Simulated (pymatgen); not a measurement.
# X-ray powder lines of MnGe

MnGe is cubic, space group P2₁3 (No. 198). What is shown is a simulation from the crystal structure: Cu Kα radiation (1.5418 Å), from 0° to 65°, kinematic theory, the atoms at rest. Lines under 1 % of the strongest are left out. Each line is drawn as a peak 0.18° wide.

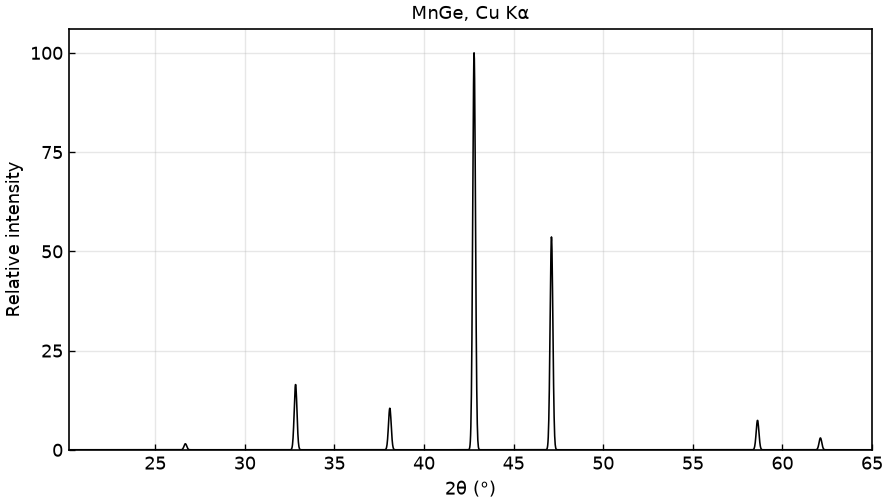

## Questions

1. Where would the line at 47.11° stand with Mo Kα radiation (0.71073 Å)?
2. What d belongs to the highest line, at 2θ = 42.79°?
3. The line at 47.11° is (211). How long is the edge of the cubic cell?

## Answers

1. The spacing stays at 1.929 Å, so sin θ = 0.71073 / (2 × 1.929) = 0.1842 and 2θ = 21.2°.
2. d = λ / (2 sin θ) = 1.5418 / (2 × sin 21.395°) = 2.113 Å; the planes are (210).
3. a = d√6 = 1.929 × 2.449 = 4.72 Å.

Measured cost: 1.7 s on 1 thread of Arm Neoverse V1, shared host (pymatgen, X-ray powder pattern, MnGe).
